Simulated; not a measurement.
# Charge states of O_i in SnO₂

An O interstitial, placed in a void with 5 neighbours (O_i) in SnO₂ (P4₂/mnm), in a supercell of 72 atoms. The total energies were computed with r²SCAN. Zero on the horizontal axis is the valence edge.

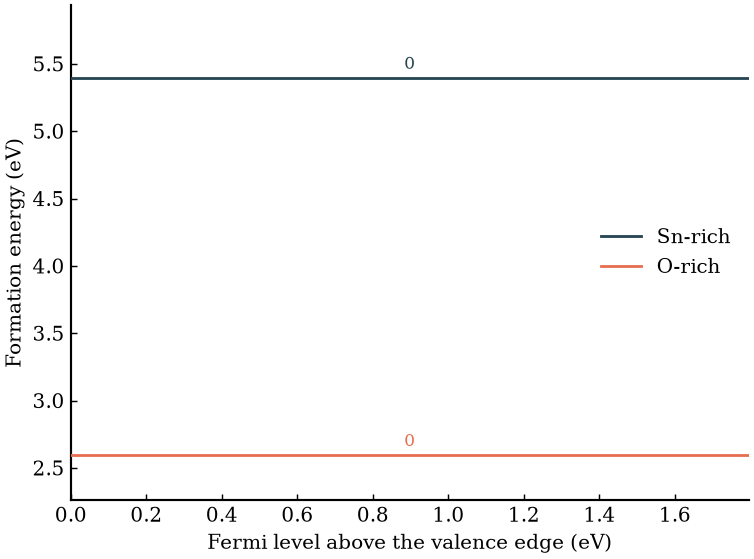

Of the charge states that were run, from +1 to −2, 0 is the lowest for every Fermi level in the gap, so no transition level lies there. Going from Sn-rich to O-rich conditions lowers all formation energies by 2.80 eV and leaves the transition levels where they are. Each limit is set by that element alone; where another compound of these elements is stable, the true range is narrower. Charge states from +1 to −2 were run. Only this site was run; in some charge states another one may be lower. The corrections for finite cell size reach 0.33 eV. The gap is 1.80 eV in r²SCAN, as a rule still less than the measured one.

Wall times in the study that this comes from, which may hold more runs than are used here, all on 4 threads of Arm Neoverse V2, shared host:

| run | level | formula | atoms | charge | k-mesh | cutoff | runs | wall time |
| --- | --- | --- | --- | --- | --- | --- | --- | --- |
| relaxation of atoms | r2SCAN | Sn24O49 | 73 | -2 to 0 | 1×1×1 | 500 eV | 2 | 6 to 8.2 min each |
| relaxation of atoms | r2SCAN, spin-polarised | Sn24O49 | 73 | -2 to +1 | 1×1×1 | 500 eV | 4 | 8.3 to 23 min each |
| relaxation of atoms and bands | r2SCAN | SnO2 | 6 | 0 | 2×2×3 | 500 eV | 1 | 5.8 s |
| SCF, from a saved state | r2SCAN | Sn24O49 | 73 | -2 to 0 | 2×2×2 | 500 eV | 6 | 2.4 to 4.1 min each |
| SCF and fields at the nuclei, from a saved state | r2SCAN, spin-polarised | Sn24O49 | 73 | -2 to +1 | 2×2×2 | 500 eV | 4 | 5.8 to 6.5 min each |
| SCF and bands | r2SCAN | SnO2 | 6 | 0 | 4×4×6 | 500 eV | 1 | 3.1 s |
| place-levels (post-processing) | r2SCAN | Sn24O49 | 73 | 0 | – | – | 1 | 0.57 s |

Each time is that of one step. Some steps read the files of earlier runs, which need not all be listed here.
